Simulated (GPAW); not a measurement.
# Band structure of Tl

Tl in the hexagonal space group P6₃/mmc; a = 3.456 Å and c = 5.525 Å. These bands were calculated in GPAW with the LDA functional (a plane-wave cutoff of 420 eV and 12 × 12 × 8 k-points). Dots are the computed points. Zero is the Fermi level.

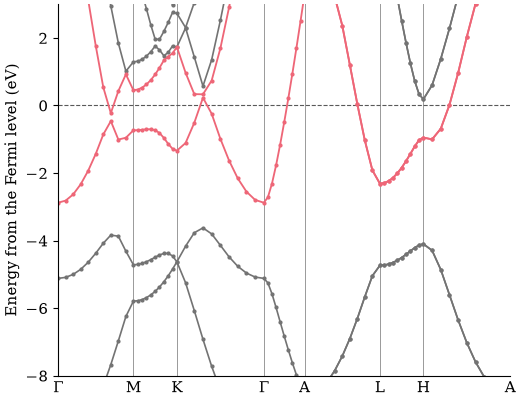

There is no gap: two bands pass through the Fermi level on the path. The lowest of them runs from −2.88 eV at Γ to 3.45 eV between A and L (about 30 % of the way from A). Another, higher up, runs from −2.31 eV at L to 8.03 eV between Γ and A (about 40 % of the way from Γ). No spin–orbit coupling is included, which for Tl changes the bands noticeably.

Cost of the run (GPAW, SCF and bands, LDA, Tl, 2 atoms, k-mesh 12×12×8, cutoff 420 eV, dense mesh 18×18×10): 6.8 min of wall time on 2 MPI ranks of Arm Neoverse V1, shared host.
